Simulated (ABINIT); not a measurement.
# SbSI (Pna2_1): G0W0 with ABINIT, start to end, part 2 of 2

Wanted: ground state, empty states, screening and self-energy for SbSI (Pna2_1).

ABINIT 10.8.3; LDA and many-body steps on it, plane waves. Known limits of the many-body steps: not at the basis limit; no spin-orbit coupling; coarse k mesh.

So far. Step 2 (Ground state): The gap is indirect, with the least direct gap 0.04 eV higher. Step 3 (Empty states on the mesh, 2×1×4 mesh, 267 bands): On this mesh the gap is 1.919 eV. The earlier step found 1.625 eV, so this mesh misses an edge.

**4. Screening, 2×1×4 mesh, 243 bands, screening to 89.8 eV**

The RPA dielectric matrix is built and inverted for each q.

This step: RPA screening on LDA, plane waves, norm-conserving pseudopotentials.

File run.abi:

```
acell 3*1.0 Angstrom
rprim 
  9.150549000000 0.000000000000 0.000000000000
  0.000000000000 10.702902000000 0.000000000000
  0.000000000000 0.000000000000 4.143220000000
ntypat 3
znucl 51 16 53
natom 12
typat 1 1 1 1 2 2 2 2 3 3 3 3
xred 
  0.604376000000 0.377816000000 0.281016000000
  0.395624000000 0.622184000000 0.781016000000
  0.895624000000 0.877816000000 0.781016000000
  0.104376000000 0.122184000000 0.281016000000
  0.350023000000 0.459803000000 0.267326000000
  0.649977000000 0.540197000000 0.767326000000
  0.149977000000 0.959803000000 0.767326000000
  0.850023000000 0.040197000000 0.267326000000
  0.009848000000 0.682230000000 0.260958000000
  0.990152000000 0.317770000000 0.760958000000
  0.490152000000 0.182230000000 0.760958000000
  0.509848000000 0.817770000000 0.260958000000
pp_dirpath "pseudos"
pseudos "Sb.upf, S.upf, I.upf"
ecut 40
ngkpt 2 1 4
nshiftk 1
shiftk 0 0 0
kptopt 1
chksymbreak 0
istwfk *1
occopt 1
irdwfk 1
optdriver 3
nband 243
ecuteps 3.3
inclvkb 2
awtr 1
symchi 1
indata_prefix "in"
outdata_prefix "out"
tmpdata_prefix "tmp"
```

On the command line:

```bash
$ OMP_NUM_THREADS=1 mpirun -n 4 abinit run.abi > log
```

Numbers of over 12 decimals in the logs are rounded to 6 here.

The log of the run:

```text
.Version 10.8.3 of ABINIT. v10.8.2 released Aug 2026.

 Symmetries : space group Pn a 2_1 (# 33); Bravais oP (primitive ortho.)
[... echo of the input left out ...]
== DATASET  1 ==================================================================
-   mpi_nproc: 4, omp_nthreads: 1 (-1 if OMP is not activated)

--- !DatasetInfo
iteration_state: {dtset: 1, }
dimensions: {natom: 12, nkpt: 6, mband: 243, nsppol: 1, nspinor: 1, nspden: 1, mpw: 33148, }
cutoff_energies: {ecut:  40.0, pawecutdg:  -1.0, }
electrons: {nelect:   1.84000000E+02, charge:   0.00000000E+00, occopt:   1.00000000E+00, tsmear:   1.00000000E-02, }

 SCREENING: Calculation of the susceptibility and dielectric matrices

 Based on a program developped by R.W. Godby, V. Olevano, G. Onida, and L. Reining.
 Incorporated in ABINIT by V. Olevano, G.-M. Rignanese, and M. Torrent.
.Using double precision arithmetic ; gwpc =  8

[... cell and pseudopotentials left out ...]
--------------------------------------------------------------------------------

 ==== K-mesh for the wavefunctions ====
 Number of points in the irreducible wedge :     6
[... list of points left out ...]
 Together with  4 symmetry operations and time-reversal symmetry
 yields     8 points in the full Brillouin Zone.

 ==== Q-mesh for the screening function ====
 Number of points in the irreducible wedge :     6
[... list of points left out ...]
 Together with  4 symmetry operations and time-reversal symmetry
 yields     8 points in the full Brillouin Zone.

 setmesh: FFT mesh size selected  =    72x   80x   30
          total number of points  =       172800

 vcoul_init : cutoff-mode = AUXILIARY_FUNCTION
 q-points for optical limit:   1
     1)      0.000010    0.000020    0.000030

- screening: taking advantage of time-reversal symmetry
- Maximum band index for partially occupied states nbvw = 92
- Remaining bands to be divided among processors   nbcw = 151
- Number of bands treated by each node ~37

 Number of electrons calculated from density =  184.0000; Expected =  184.0000
 average of density, n =  0.067195
 r_s =    1.5259
 omega_plasma =   25.0048 [eV]

 calculating chi0 at frequencies [eV] :
  1    0.000000E+00    0.000000E+00
  2    0.000000E+00    2.500477E+01

--------------------------------------------------------------------------------
  q-point number  1        q = ( 0.000000, 0.000000, 0.000000) [r.l.u.]
--------------------------------------------------------------------------------
[... chi0 elements left out ...]
 For q-point:  0.000010 0.000020 0.000030
  dielectric constant =  11.0076
  dielectric constant without local fields =  12.8468

  Average fulfillment of the sum rule on Im[epsilon] for q-point    1 :     37.24  [%]
[... wings left out ...]
  q-point number  2        q = ( 0.500000, 0.000000, 0.000000) [r.l.u.]
--------------------------------------------------------------------------------
[... chi0 elements left out ...]
  Average fulfillment of the sum rule on Im[epsilon] for q-point    2 :     40.70  [%]

 [... 4 further q-points ...]
```

It took 30 min on 4 MPI ranks of Arm Neoverse V1, shared host; peak memory 12 GiB; 2 h of CPU time.

Numbers from this step:

- ε∞ with local fields, on this mesh, along the program's q direction: 11.01
- the same without local fields: 12.85
- plasma frequency: 25.00 eV
- plane waves in the screening matrix: 789

Local fields lower ε∞ by 14 %. On a Γ-centred mesh this coarse the value itself is usually too large, while a short band sum pulls it down.

**5. Self-energy, 2×1×4 mesh, 243 bands, screening to 89.8 eV**

The self-energy is evaluated for the states that the input lists, and the levels follow from it, in one-shot runs by the linearised quasiparticle equation.

This step: G0W0 on LDA, plane waves, norm-conserving pseudopotentials.

Edit run.abi of step 4 so:

```diff
@@ -33,8 +33,17 @@
 irdwfk 1
-optdriver 3
+optdriver 4
 nband 243
+gwcalctyp 0
+ecutsigx 40
+symsigma 1
+nkptgw 2
+kptgw 
+  0.5000000000 0.0000000000 0.0000000000
+  0.0000000000 0.0000000000 0.0000000000
+bdgw 
+  91 94
+  91 94
 ecuteps 3.3
-inclvkb 2
-awtr 1
-symchi 1
+irdscr 1
+ppmodel 1
 indata_prefix "in"
@@ -42 +51,2 @@
 tmpdata_prefix "tmp"
+gwmem 10
```

The log of the run:

```text
.Version 10.8.3 of ABINIT. v10.8.2 released Aug 2026.

 Symmetries : space group Pn a 2_1 (# 33); Bravais oP (primitive ortho.)
[... echo of the input left out ...]
== DATASET  1 ==================================================================
-   mpi_nproc: 4, omp_nthreads: 1 (-1 if OMP is not activated)

--- !DatasetInfo
iteration_state: {dtset: 1, }
dimensions: {natom: 12, nkpt: 6, mband: 243, nsppol: 1, nspinor: 1, nspden: 1, mpw: 33148, }
cutoff_energies: {ecut:  40.0, pawecutdg:  -1.0, }
electrons: {nelect:   1.84000000E+02, charge:   0.00000000E+00, occopt:   1.00000000E+00, tsmear:   1.00000000E-02, }

 SIGMA: Calculation of the GW corrections

 Based on a program developped by R.W. Godby, V. Olevano, G. Onida, and L. Reining.
 Incorporated in ABINIT by V. Olevano, G.-M. Rignanese, and M. Torrent.
.Using double precision arithmetic ; gwpc =  8

[... cell and pseudopotentials left out ...]
--------------------------------------------------------------------------------

 ==== K-mesh for the wavefunctions ====
 Number of points in the irreducible wedge :     6
[... list of points left out ...]
 Together with  4 symmetry operations and time-reversal symmetry
 yields     8 points in the full Brillouin Zone.

 ==== Q-mesh for screening function ====
 Number of points in the irreducible wedge :     6
[... list of points left out ...]
 Together with  4 symmetry operations and time-reversal symmetry
 yields     8 points in the full Brillouin Zone.

 vcoul_init : cutoff-mode = AUXILIARY_FUNCTION
 q-points for optical limit:   1
     1)      0.000010    0.000020    0.000030
 setmesh: FFT mesh size selected  =   108x  120x   48
          total number of points  =       622080

 Number of electrons calculated from density =  184.0000; Expected =  184.0000
 average of density, n =  0.067195
 r_s =    1.5259
 omega_plasma =   25.0048 [eV]

 === KS Band Gaps ===
  >>>> For spin  1
   Minimum direct gap =   1.9766 [eV], located at k-point      :   0.0000  0.0000  0.0000
   Fundamental gap    =   1.9194 [eV], Top of valence bands at :   0.5000  0.0000  0.0000
                                       Bottom of conduction at :   0.0000  0.0000  0.0000
 SIGMA fundamental parameters:
 PLASMON POLE MODEL  1
 number of plane-waves for SigmaX                33023
 number of plane-waves for SigmaC and W            789
 number of plane-waves for wavefunctions         33023
 number of bands                                   243
 number of independent spin polarizations            1
 number of spinorial components                      1
 number of k-points in IBZ                           6
 number of q-points in IBZ                           6
 number of symmetry operations                       4
 number of k-points in BZ                            8
 number of q-points in BZ                            8
 number of frequencies for dSigma/dE                 9
 frequency step for dSigma/dE [eV]                0.25
 number of omega for Sigma on real axis              0
 max omega for Sigma on real axis  [eV]           0.00
 zcut for avoiding poles [eV]                     0.10

 EPSILON^-1 parameters (SCR file):
 dimension of the eps^-1 matrix on file            789
 dimension of the eps^-1 matrix used               789
 number of plane-waves for wavefunctions         33023
 number of bands                                   243
 number of q-points in IBZ                           6
 number of frequencies                               2
 number of real frequencies                          1
 number of imag frequencies                          1

 matrix elements of self-energy operator (all in [eV])

 Perturbative Calculation

--- !SelfEnergy_ee
iteration_state: {dtset: 1, }
kpoint     : [   0.500,    0.000,    0.000, ]
spin       : 1
KS_gap     :    2.161
QP_gap     :    3.337
Delta_QP_KS:    1.176
data: !SigmaeeData |
     Band     E0 <VxcDFT>   SigX SigC(E0)      Z dSigC/dE  Sig(E)    E-E0       E
       91   2.475 -12.932 -15.586   2.436   0.776  -0.289 -13.101  -0.169   2.305
       92   2.475 -12.932 -15.586   2.436   0.776  -0.289 -13.101  -0.169   2.305
       93   4.636 -11.783  -7.821  -2.691   0.792  -0.263 -10.776   1.007   5.642
       94   4.636 -11.783  -7.821  -2.691   0.792  -0.263 -10.776   1.007   5.642

--- !SelfEnergy_ee
iteration_state: {dtset: 1, }
kpoint     : [   0.000,    0.000,    0.000, ]
spin       : 1
KS_gap     :    1.977
QP_gap     :    2.981
Delta_QP_KS:    1.005
data: !SigmaeeData |
     Band     E0 <VxcDFT>   SigX SigC(E0)      Z dSigC/dE  Sig(E)    E-E0       E
       91   2.245 -12.662 -15.336   2.467   0.774  -0.291 -12.822  -0.160   2.086
       92   2.417 -12.911 -15.246   2.287   0.772  -0.295 -12.948  -0.037   2.380
       93   4.394 -11.948  -8.240  -2.485   0.792  -0.263 -10.980   0.968   5.362
       94   4.419 -12.250  -8.900  -2.282   0.796  -0.257 -11.401   0.849   5.268

== END DATASET(S) ==============================================================
================================================================================

 -outvars: echo values of variables after computation  --------
           etotal      0.0000000000E+00
            nband         243
             nkpt           6
          spgroup          33
 [... the other variables as echoed above ...]

 Calculation completed.
```

Elapsed: 1.8 min, on 4 MPI ranks; peak memory 2.6 GiB; 7.1 min of CPU time.

This step gave:

| Quantity | Value |
| --- | --- |
| G0W0 gap on the points computed | 2.888 eV |
| starting gap on the mesh | 1.919 eV |
| k of the valence top | 0, 0, 0 |
| k of the conduction bottom | 0, 0, 0 |
| Z at the valence top | 0.772 |
| Z at the conduction bottom | 0.796 |
| least direct G0W0 gap on the computed points | 2.888 eV |

The gap on the mesh goes from 1.92 eV to 2.89 eV, a correction of +0.97 eV. The start differs from the 1.63 eV found before because the two sample other k points.

Limits: finite bands, cutoff and mesh; no spin-orbit coupling; coarse k mesh. v1 is the top filled band, c1 the lowest empty one. The levels before and after the correction (eV, zero at the valence-band top of each column):

```tsv
	conduction bottom	valence top
Kohn-Sham	1.92	0.00
G0W0	2.89	0.00
```

```tsv
	level	energy (eV)
Kohn-Sham	Γ v2	-0.229
Kohn-Sham	Γ v1	-0.057
Kohn-Sham	Γ c1	1.919
Kohn-Sham	Γ c2	1.944
G0W0	Γ v2	-0.294
G0W0	Γ v1	0.000
G0W0	Γ c1	2.982
G0W0	Γ c2	2.888
```

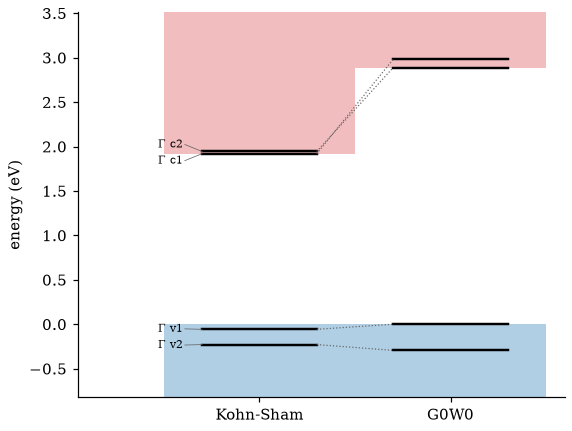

Levels before and after the correction. Shaded: valence and conduction bands.

**6. Where the time went**

Times are wall times on 4 MPI ranks of Arm Neoverse V1, shared host, good to a factor of about two.

```tsv
step	time	share	memory (GiB)
ground state	13 min	20 %	1.3
empty states on the mesh	22 min	33 %	1.6
screening	30 min	44 %	12
self-energy	1.8 min	3 %	2.6
```

**7. Outcome**

```json
{"LDA gap": "1.63 eV, indirect (only 45 meV under the direct gap)", "G0W0 gap on the mesh": "2.89 eV", "G0W0 gap over the zone (rigid shift)": "2.59 eV", "GW settings": "2×1×4 mesh, 243 bands, screening to 89.8 eV, Godby-Needs plasmon pole", "known limits": "not at the basis limit; no spin-orbit coupling; coarse k mesh"}
```

In words: G0W0 moves the gap on the mesh from 1.92 eV to 2.89 eV (+0.97 eV), with Z of 0.77 and 0.80 at the edges. The mesh misses the band edges by 0.29 eV in all; a rigid shift gives 2.59 eV for the zone. Local fields lower the RPA ε∞ on this mesh from 12.85 to 11.01; a Γ-centred mesh this coarse tends to raise both, most where the direct gap is narrow, while a short band sum lowers them. Only 2 of the mesh's irreducible points were corrected, so a valley elsewhere could overtake. Against experiment, by G0W0@LDA: the gap of 2.59 eV lies +0.59 eV from the measured 2 eV (indirect, 80 K, quoted 2022). The calculation has static nuclei and no excitons; a measured gap holds zero-point and thermal motion, which mostly lowers it. Bands and cutoff are finite, so the gap is not at the basis limit. The miss can reach some tenths of an eV and take either sign; the mesh is an error of its own. In the G0W0 run levels were corrected at 2 k points alone, so a gap called «on the mesh» is the least over those, and an edge elsewhere would be missed. A denser mesh or path gives a starting gap of 1.63 eV: the GW mesh misses a band edge, so its gaps are not the fundamental one. The 2×1×4 mesh is coarse for this cell, which bears on the long-range parts of exchange and screening. The many-body steps are scalar-relativistic: spin-orbit coupling is not in them.

[Paths, hosts, dates, memory and timing lines, banners, echoed tables and standing remarks are left out of the program output.]

[Logs are printed without paths, hosts, clocks, repeated set-up lines and the standing remarks that a program may print on its own settings, such as how far it seeks lower states.]

[Runs of the session that timed out or met a known fault of the program may be left out.]

[Hosts, paths, dates, database ids (printed as entryN), source tags and the programs' standing remarks are cut or masked in the printed files.]

[G0W0 gaps are taken among the corrected bands and points alone; a level outside them can change the order at an edge.]

[Where the unnamed code stands beside ABINIT at settings called matched, ABINIT's density can come from a denser mesh and the files from another edition; pairs whose starting gaps differed by over 0.03 eV were left out, so agreement reads better than it is.]
